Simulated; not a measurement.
# CoCu₂SnSe₄: crystal structure

CoCu₂SnSe₄, tetragonal, space group I4̄2m (No. 121); a = 5.625 Å and c = 11.007 Å. This is the relaxed structure, by PBEsol.

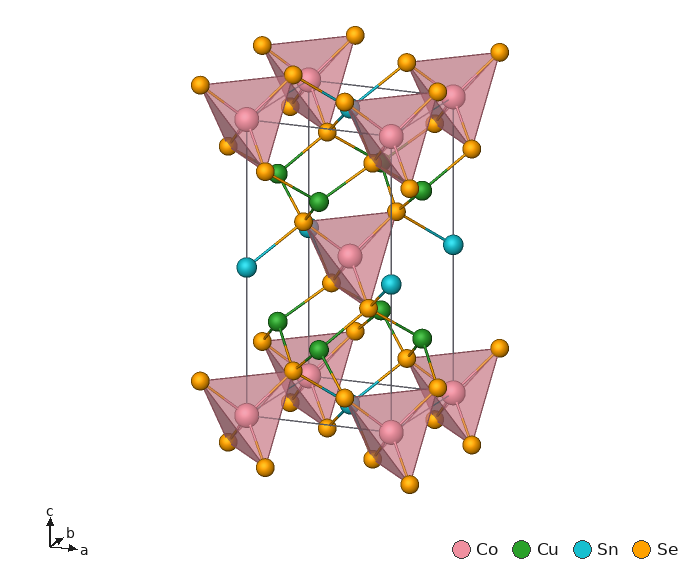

The Co atoms sit inside the shaded polyhedra. The frame is the conventional cell. Atoms beyond the cell are drawn where they complete the neighbours of those inside.

Each Co has four Se neighbours, 2.31 Å away, at the corners of a distorted tetrahedron. Each Cu has four Se neighbours, 2.38 Å away, at the corners of a tetrahedron. Around each Sn lie four Se, at the corners of a tetrahedron, 2.64 Å away. No two CoSe₄ tetrahedra have an atom in common. The CuSe₄ tetrahedra share corners with one another. Each Se is bound to one Co, two Cu and one Sn. The bonds link all atoms into one three-dimensional net.

With 2 formula units in a cell of 348.3 Å³ the density is 5.92 g/cm³.

Measured cost: 3.7 min on 4 threads of Arm Neoverse V2, shared host (cell relaxation, PBEsol, spin-polarised, CoCu2SnSe4, 8 atoms, k-mesh 6×6×6, cutoff 420 eV).
